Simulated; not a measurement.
**Si: further runs on a relaxed guess**

Aim: for this structure of Si, compute bands, density of states and charges.

Method: DFT PBE, scalar-relativistic, plane waves, PAW.

1 further run of the same task is left out (it didn't finish).

## (1) The structure to begin with

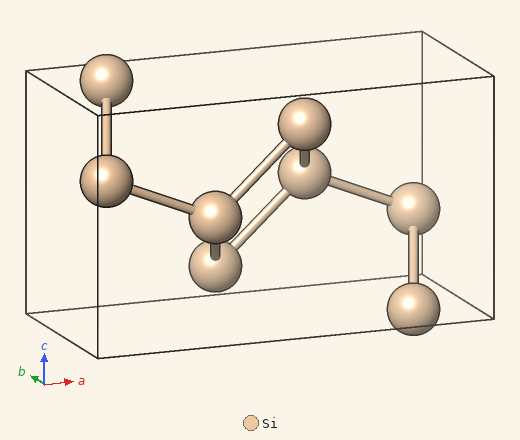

The starting structure, seen slightly off an axis (silicon light orange).

As a file:

```
CELL_PARAMETERS angstrom
8.06187 0.00000 0.00000
0.00000 3.66452 0.00000
0.00000 0.00000 4.74219
ATOMIC_POSITIONS crystal
Si 0.15784 0.75000 0.97938
Si 0.84216 0.25000 0.02062
Si 0.56714 0.25000 0.82669
Si 0.43286 0.75000 0.17331
Si 0.65784 0.75000 0.52062
Si 0.34216 0.25000 0.47938
Si 0.93286 0.75000 0.32669
Si 0.06714 0.25000 0.67331
```

The cell was relaxed beforehand at this level, from a database cell with other species swapped in; it is a trial structure. At a tolerance of 0.05 Å it has space group Pnma (No. 62); it has 17.51 Å³/atom, an uncorrected energy of +0.38 eV/atom over the standard state.

## (2) Electronic structure at the relaxed geometry

input.yaml

```yaml
crystal:
  lattice:
    - [8.0618746976, 0.0, 0.0]
    - [0.0, 3.6645211905, 0.0]
    - [0.0, 0.0, 4.7421905968]
  atoms:
    - { symbol: Si, position: [0.1578447823, 0.75, 0.9793800565] }
    - { symbol: Si, position: [0.8421552177, 0.25, 0.0206199435] }
    - { symbol: Si, position: [0.5671391686, 0.25, 0.826691614] }
    - { symbol: Si, position: [0.4328608314, 0.75, 0.173308386] }
    - { symbol: Si, position: [0.6578447823, 0.75, 0.5206199435] }
    - { symbol: Si, position: [0.3421552177, 0.25, 0.4793800565] }
    - { symbol: Si, position: [0.9328608314, 0.75, 0.326691614] }
    - { symbol: Si, position: [0.0671391686, 0.25, 0.673308386] }
basis:
  ecutwfc: 420
kpoints:
  mp_grid: { grid: [6, 10, 8] }
  band_path:
    path:
      - [[0.0, 0.0, 0.0], [0.5, 0.0, 0.0], [0.5, 0.5, 0.0], [0.0, 0.5, 0.0], [0.0, 0.0, 0.0], [0.0, 0.0, 0.5], [0.5, 0.0, 0.5], [0.5, 0.5, 0.5], [0.0, 0.5, 0.5], [0.0, 0.0, 0.5]]
      - [[0.5, 0.0, 0.0], [0.5, 0.0, 0.5]]
      - [[0.0, 0.5, 0.0], [0.0, 0.5, 0.5]]
      - [[0.5, 0.5, 0.0], [0.5, 0.5, 0.5]]
    npoints: 14
hamiltonian:
  xc: pbe
scf:
  occupations: { method: gaussian, width: 0.1 }
  n_extra_bands: 20
output:
  forces: true
  stress: true
  eigenvalues: true
  populations: true
  dos: { projected: true, de: 0.02, nscf_kmesh: { grid: [8, 12, 10] } }
  bader: true
```

Started as:

```bash
$ dft run input.yaml --threads 1 --pin off --max-ram 2560MiB --backend cpu --events-out ev --progress --plain --runs-dir out
```

What it wrote:

```text
Warning: RAYON_NUM_THREADS=1 ignored (pool sized by the plan → 1); use --threads N
scf.n_extra_bands = 20 over 16 filled bands (N_el = 32.0): the run solves 36 bands
Engine: dft, aarch64-unknown-linux-gnu
Pseudopotentials: kind: paw
Pseudopotential: Si, paw, valence charge 4, recommended cutoff 420 eV (normal), Si.paw
Functional definition: PBE
  parameter kappa = 0.804
  parameter beta = 0.06672455060314922
  exchange = pbe_x(kappa = kappa, mu = beta*pi^2/3)
  correlation = pbe_c(beta = beta)
Crystal: 8 atoms, lattice volume = 140.098 Å³
Basis set: ecut = 420 eV, 2705 PW (Γ), exchange–correlation on 108×50×64 points (8 copies of the dense FFT grid, shifted against one another)
Bands: 36, of which v1, the nominal top of the filled ones, is band 16 counted from 1 (15 counted from 0)
Symmetry: 8 space group operations
Space group: Pnma (ITA 62), of the structure as read, at distance tolerance 5.2e-5 Å
k-points: 120 of 480
Non-local potential: Si, projectors of the file, l = 0: 2, l = 1: 2, l = 2: 2
PAW form: soft (Blöchl's): semilocal exchange-correlation on the pseudo side does not see the compensation charge
PAW one-centre angular grid: Si, 110 points (default); XC on 64 Gauss nodes
Initial density: superposition of atomic densities (neutral atoms: chi_scale 0, normalization atom), corrected by the library's trained network
Initial wavefunctions: pseudopotential atomic-orbital guess
Functional: x = pbe(κ = 0.804, μ = 0.2195149727645171), c = pbe(β = 0.06672455060314922)
SCF iter   1: F=—  HF=-5083.466750 eV  |F-HF|=—  |Δ(HF+E_count)|=         —  Δρ=2.06e-3  dr2=5.09e-3  ethr=1.77e-3  ⟨swp⟩=5.6  Hψ=21885  notcnv=0  defer=727
preconditioner: auto → Kerker (q_TF=auto, 2.133 Å⁻¹)  [metal: Δε(μ)=0.031 eV  Ē_g=10.330 eV  σ=0.100 eV  W_gap=0.17  n_scr=20 (ndim 8)  ℏωp=17.7 eV  f_vac=0.000  D(μ)=2.48/eV (n_scr^D=12)]
SCF iter   2: F=—  HF=-5083.468352 eV  |F-HF|=—  |Δ(HF+E_count)|=   1.60e-3  Δρ=1.28e-3  dr2=2.05e-3  ethr=1.59e-5  ⟨swp⟩=2.3  Hψ=6602  notcnv=0  defer=781
SCF iter   3: F=—  HF=-5083.468729 eV  |F-HF|=—  |Δ(HF+E_count)|=   3.77e-4  Δρ=1.45e-4  dr2=4.39e-5  ethr=6.40e-6  ⟨swp⟩=2.5  Hψ=4759  notcnv=0  defer=781
SCF iter   4: F=—  HF=-5083.468619 eV  |F-HF|=—  |Δ(HF+E_count)|=   1.10e-4  Δρ=7.46e-5  dr2=1.13e-5  ethr=1.37e-7  ⟨swp⟩=1.5  Hψ=3251  notcnv=0  defer=781
SCF iter   5: F=—  HF=-5083.468619 eV  |F-HF|=—  |Δ(HF+E_count)|=   8.36e-7  Δρ=1.17e-5  dr2=2.11e-7  ethr=3.54e-8  ⟨swp⟩=2.7  Hψ=4514  notcnv=0  defer=781
SCF iter   6: F=-5083.468619 eV  HF=-5083.468619 eV  |F-HF|=5.28e-10  |Δ(HF+E_count)|=   3.53e-8  Δρ=2.40e-6  dr2=9.73e-9  ethr=3.13e-10  ⟨swp⟩=11.4  Hψ=24543  notcnv=0
SCF 1 converged in 6 iterations: F = -5083.468619 eV  dr2 = 9.73e-9
NSCF: frozen V_eff on 172 k-points
NSCF: frozen V_eff on 210 k-points
SCF converged after 6 iterations
Free energy (F): -5083.468619 eV
Harris-Foulkes:  -5083.468619 eV  (|F-HF|=5.28e-10)
Internal energy: -5083.456215 eV  (E = F + TS)
E sigma→0 (E₀):  -5083.462417 eV
Entropy (-TS):   -0.012405 eV (-1.551 meV/atom)
Fermi energy:    7.870376 eV
--- Per-component energies (eV) ---
  E_band       = 85.035862
  E_kinetic    = 320.485992
  E_local      = -107.871159  (includes V_loc(G=0)·N_el)
  E_nonlocal   = 205.880613
  E_hartree    = 29.386598
  E_xc         = -442.255181
  E_vxc        = -374.918984  (∫ρ·V_xc dr)
  E_paw        = -4099.555708  (= ΣΔE_a)
  E_vpaw       = -17.314170  (= ΣTr[D̂ρ^β])
  E_aug_tail   = 0.000054  (compensation charges beyond the density's cutoff)
  E_ewald      = -989.527422
  E_smearing   = -0.012405  (= −TS)
  E_closure    = -0.000000  (closes the sum)
  Σ components = -5083.468619   (vs F -5083.468619, Δ=0.00e0)
--- Forces (eV/Å), atoms counted from 1 ---
  atom   1  Si    -0.00005601     0.00000000     0.00045092
  atom   2  Si     0.00005601    -0.00000000    -0.00045092
  atom   3  Si    -0.00022109    -0.00000000    -0.00058420
  atom   4  Si     0.00022109     0.00000000     0.00058420
  atom   5  Si    -0.00005601     0.00000000    -0.00045092
  atom   6  Si     0.00005601    -0.00000000     0.00045092
  atom   7  Si     0.00022109     0.00000000    -0.00058420
  atom   8  Si    -0.00022109    -0.00000000     0.00058420
  max |Σ_I F_I| component: 1.04e-17 eV/Å
--- Stress (GPa, compression-positive) ---
       -0.010165      -0.000000      -0.000000
       -0.000000      -0.013502      -0.000000
       -0.000000      -0.000000      -0.007491
  P = ⅓ Tr σ = -0.0104 GPa (-0.104 kbar)
--- Band table (eV; the first three rows and the last of 120) ---
  k-point 0: bands = ["-4.9729", "-3.2732", "-2.4266", "0.6303", "1.0681", "2.5334", "3.0413", "3.0623", "3.6835", "4.1422", "4.9543", "4.9670", "6.3383", "7.3222", "7.6880", "7.8663", "8.3493", "9.1756", "9.5742", "10.7232", "10.9663", "10.9729", "12.1383", "12.3352", "12.6028", "12.8385", "13.3169", "13.4060", "13.9317", "14.0556", "14.5141", "14.7511", "14.9334", "14.9362", "15.0560", "15.3611"]
  k-point 1: bands = ["-4.8786", "-3.1928", "-2.3535", "-0.4126", "1.7575", "1.9085", "2.2390", "3.7347", "4.4981", "4.5022", "5.0538", "5.2763", "6.4067", "7.3660", "7.4682", "7.6030", "8.6292", "8.9940", "9.0400", "10.6150", "10.7375", "11.3249", "11.5855", "12.5857", "12.6523", "12.6771", "13.1953", "13.4700", "13.9250", "14.0875", "14.7124", "14.9648", "14.9878", "15.1934", "15.4528", "16.0166"]
  k-point 2: bands = ["-4.5970", "-2.9746", "-2.1540", "-1.5111", "0.6504", "1.0696", "3.3500", "3.9815", "5.0789", "5.3125", "5.8654", "5.9162", "6.5941", "6.8270", "7.3205", "7.4660", "8.0831", "8.9419", "9.2510", "10.1409", "10.6654", "10.6844", "11.1059", "12.1133", "12.1966", "13.0235", "13.7238", "13.9400", "14.4561", "14.5948", "14.7241", "14.9831", "15.2259", "15.9236", "16.3447", "16.3847"]
  k-point 119: bands = ["-1.2283", "-1.2283", "-1.2283", "-1.2283", "0.5210", "0.5210", "0.5210", "0.5210", "3.8453", "3.8453", "3.8453", "3.8453", "5.1746", "5.1746", "5.1746", "5.1746", "10.6088", "10.6088", "10.6088", "10.6088", "12.3597", "12.3597", "12.3597", "12.3597", "13.3045", "13.3045", "13.3045", "13.3045", "15.0855", "15.0855", "15.0855", "15.0855", "16.5059", "16.5059", "16.5059", "16.5059"]
--- Löwdin populations: 8 sites ---
  site symbol       q [e]
     0     Si      3.8577
     1     Si      3.8577
     2     Si      4.0356
     3     Si      4.0356
     4     Si      3.8577
     5     Si      3.8577
     6     Si      4.0356
     7     Si      4.0356
  spilling = 0.013349 (of n_electrons = 32.000000)
--- Bader charges: 8 sites ---
  site symbol  charge [e]  shift [e]
     0     Si      0.0308     0.0021
     1     Si      0.0308     0.0021
     2     Si     -0.0308     0.0021
     3     Si     -0.0308     0.0021
     4     Si      0.0308     0.0021
     5     Si      0.0308     0.0021
     6     Si     -0.0308     0.0021
     7     Si     -0.0308     0.0021
  estimated error of the sums over rays = 5.2e-4 e
```

Run time: 3.1 min. Hardware: 1 thread of Arm Neoverse V1, shared host; peak memory 0.85 GiB.

By site:

| atom | Löwdin electrons | Bader charge (e) | Bader volume (Å³) |
| --- | --- | --- | --- |
| Si1 | 3.86 | +0.03 | 18.0 |
| Si2 | 3.86 | +0.03 | 18.0 |
| Si3 | 4.04 | -0.03 | 17.0 |
| Si4 | 4.04 | -0.03 | 17.0 |
| Si5 | 3.86 | +0.03 | 18.0 |
| Si6 | 3.86 | +0.03 | 18.0 |
| Si7 | 4.04 | -0.03 | 17.0 |
| Si8 | 4.04 | -0.03 | 17.0 |

The Löwdin counts miss 0.43 of the 32 electrons, which the atomic orbitals do not span, so they are no charges.

From bands.tsv, the levels nearest the Fermi level at the path's corners, in eV from the Fermi level:

| point | band 13 | band 14 | band 15 | band 16 | band 17 | band 18 | band 19 | band 20 |
| --- | --- | --- | --- | --- | --- | --- | --- | --- |
| Γ | -1.53 | -0.55 | -0.18 | 0.00 | 0.48 | 1.30 | 1.70 | 2.85 |
| X | -1.98 | -1.98 | 0.75 | 0.75 | 0.84 | 0.84 | 1.48 | 1.48 |
| S | -2.25 | -2.25 | -2.25 | -2.25 | 0.56 | 0.56 | 0.56 | 0.56 |
| Y | -2.17 | -2.17 | -2.14 | -2.14 | -1.10 | -1.10 | 0.30 | 0.30 |
| Γ | -1.53 | -0.55 | -0.18 | 0.00 | 0.48 | 1.30 | 1.70 | 2.85 |
| Z | -0.81 | -0.81 | -0.49 | -0.49 | 0.37 | 0.37 | 2.08 | 2.08 |
| U | -0.86 | -0.86 | -0.14 | -0.14 | 0.48 | 0.48 | 2.69 | 2.69 |
| R | -2.70 | -2.70 | -2.70 | -2.70 | 2.74 | 2.74 | 2.74 | 2.74 |
| T | -1.44 | -1.44 | -0.15 | -0.15 | 0.75 | 0.75 | 0.83 | 0.83 |
| Z | -0.81 | -0.81 | -0.49 | -0.49 | 0.37 | 0.37 | 2.08 | 2.08 |
| X | -1.98 | -1.98 | 0.75 | 0.75 | 0.84 | 0.84 | 1.48 | 1.48 |
| U | -0.86 | -0.86 | -0.14 | -0.14 | 0.48 | 0.48 | 2.69 | 2.69 |
| Y | -2.17 | -2.17 | -2.14 | -2.14 | -1.10 | -1.10 | 0.30 | 0.30 |
| T | -1.44 | -1.44 | -0.15 | -0.15 | 0.75 | 0.75 | 0.83 | 0.83 |
| S | -2.25 | -2.25 | -2.25 | -2.25 | 0.56 | 0.56 | 0.56 | 0.56 |
| R | -2.70 | -2.70 | -2.70 | -2.70 | 2.74 | 2.74 | 2.74 | 2.74 |

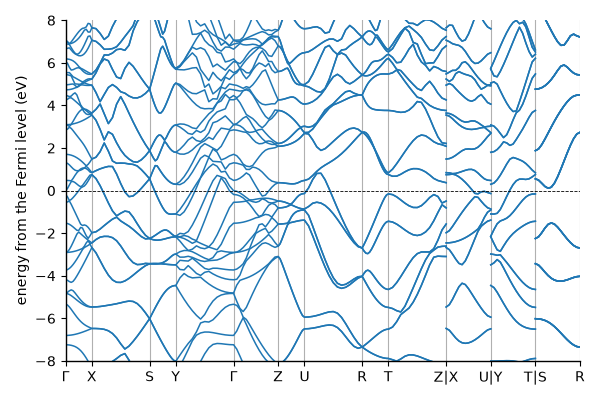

Bands along the path. Deeper bands lie below the window drawn.

States per cell in windows of 1 eV, from dos.tsv and pdos.tsv (zero at the Fermi level):

```
from  to  total  Si 3s  Si 3p
  -8  -7   2.41   1.21   1.19
  -7  -6   2.19   1.07   1.10
  -6  -5   2.55   0.85   1.68
  -5  -4   2.73   0.58   2.13
  -4  -3   3.77   0.49   3.23
  -3  -2   3.77   0.48   3.23
  -2  -1   3.51   0.48   2.95
  -1   0   3.25   0.53   2.60
   0   1   3.26   0.63   2.41
   1   2   3.25   0.51   2.35
   2   3   3.96   0.55   2.61
   3   4   3.83   0.55   2.13
   4   5   4.32   0.62   2.21
   5   6   4.67   0.54   2.36
```

Below -8 eV lie 8 or so more states.

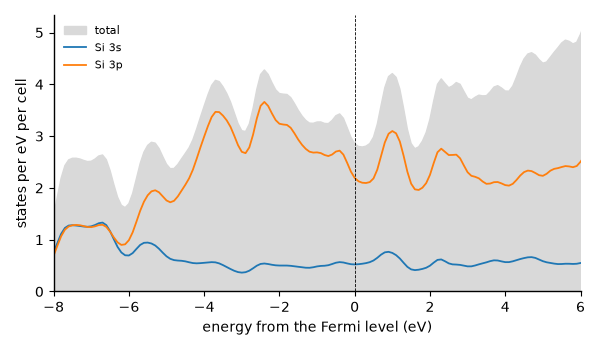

Total and projected density of states, smoothed over about 0.40 eV.

## (3) Variant: mp_grid.grid [3, 5, 4], eigensolver.kind davidson

input.yaml

```yaml
crystal:
  lattice:
    - [8.0618746976, 0.0, 0.0]
    - [0.0, 3.6645211905, 0.0]
    - [0.0, 0.0, 4.7421905968]
  atoms:
    - { symbol: Si, position: [0.1578447823, 0.75, 0.9793800565] }
    - { symbol: Si, position: [0.8421552177, 0.25, 0.0206199435] }
    - { symbol: Si, position: [0.5671391686, 0.25, 0.826691614] }
    - { symbol: Si, position: [0.4328608314, 0.75, 0.173308386] }
    - { symbol: Si, position: [0.6578447823, 0.75, 0.5206199435] }
    - { symbol: Si, position: [0.3421552177, 0.25, 0.4793800565] }
    - { symbol: Si, position: [0.9328608314, 0.75, 0.326691614] }
    - { symbol: Si, position: [0.0671391686, 0.25, 0.673308386] }
basis:
  ecutwfc: 420
kpoints:
  mp_grid: { grid: [3, 5, 4] }
hamiltonian:
  xc: pbe
scf:
  occupations: { method: gaussian, width: 0.1 }
  eigensolver: { kind: davidson }
output:
  forces: true
  eigenvalues: true
  stress: true
```

Started as:

```bash
$ dft run input.yaml --threads 1 --pin off --max-ram 2560MiB --backend cpu --events-out ev --progress --plain --runs-dir out
```

What it wrote, shortened:

```text
Warning: RAYON_NUM_THREADS=1 ignored (pool sized by the plan → 1); use --threads N
[...]
[... 3 set-up lines as earlier in the session ...]
[...]
Crystal: 8 atoms, lattice volume = 140.098 Å³
Basis set: ecut = 420 eV, 2705 PW (Γ), exchange–correlation on 108×50×64 points (8 copies of the dense FFT grid, shifted against one another)
Bands: 24, of which v1, the nominal top of the filled ones, is band 16 counted from 1 (15 counted from 0)
[... 2 set-up lines as earlier in the session ...]
k-points: 18 of 60
[...]
SCF iter   1: F=—  HF=-5083.431095 eV  |F-HF|=—  |Δ(HF+E_count)|=         —  Δρ=2.44e-3  dr2=7.32e-3  ethr=1.77e-3  ⟨swp⟩=10.8  Hψ=2519  notcnv=0
[...]
SCF iter   6: F=-5083.432150 eV  HF=-5083.432150 eV  |F-HF|=2.72e-9  |Δ(HF+E_count)|=   5.40e-9  Δρ=2.22e-6  dr2=7.65e-9  ethr=5.89e-10  ⟨swp⟩=3.0  Hψ=815  notcnv=0
[...]
SCF converged after 6 iterations
Free energy (F): -5083.432150 eV
[...]
E sigma→0 (E₀):  -5083.421568 eV
Entropy (-TS):   -0.021164 eV (-2.645 meV/atom)
Fermi energy:    7.973503 eV
[...]
--- Forces (eV/Å), atoms counted from 1 ---
  atom   1  Si    -0.01219363     0.00000000     0.07523538
  atom   2  Si     0.01219363    -0.00000000    -0.07523538
  atom   3  Si    -0.07530140    -0.00000000     0.01039134
  atom   4  Si     0.07530140     0.00000000    -0.01039134
  atom   5  Si    -0.01219363     0.00000000    -0.07523538
  atom   6  Si     0.01219363    -0.00000000     0.07523538
  atom   7  Si     0.07530140     0.00000000     0.01039134
  atom   8  Si    -0.07530140    -0.00000000    -0.01039134
[...]
--- Stress (GPa, compression-positive) ---
        1.351024      -0.000000      -0.000000
       -0.000000      -0.241182      -0.000000
       -0.000000      -0.000000      -0.169205
  P = ⅓ Tr σ = 0.3135 GPa (3.135 kbar)
--- Band table (eV; the first three rows and the last of 18) ---
[... band rows left out ...]
[...]
```

It took 5.5 s on 1 thread of Arm Neoverse V1, shared host; peak memory 0.33 GiB.

| run | ending | energy change | pressure (GPa) | gap (eV) | force (eV/Å) | cycles | time |
| --- | --- | --- | --- | --- | --- | --- | --- |
| step 2 | converged | 0 | 0.0 | 0.00 | 0.00 | 6 | 3.1 min |
| variant | converged | +4.6 meV/atom | 0.3 | 0.00 | 0.08 | 6 | 5.5 s |

Changing the k-point mesh and solver moves the energy by +4.6 meV/atom, and the pressure goes from 0.0 to 0.3 GPa and the largest force goes from 0.00 to 0.08 eV/Å. The energy is not variational in the mesh, so the sign tells nothing. Of the settings changed, the mesh is the one that moves energies this far. These settings are too coarse to quote as the system's properties.

## (4) What came out

| quantity | value |
| --- | --- |
| gap | none (metal) |
| states at the Fermi level | 2.81 per eV per cell |
| Bader charges | Si -0.03 to +0.03 e |

In words: There is no gap at this level. Of the projected weight within 0.25 eV of the Fermi level, the largest part is Si 3p (81 %).
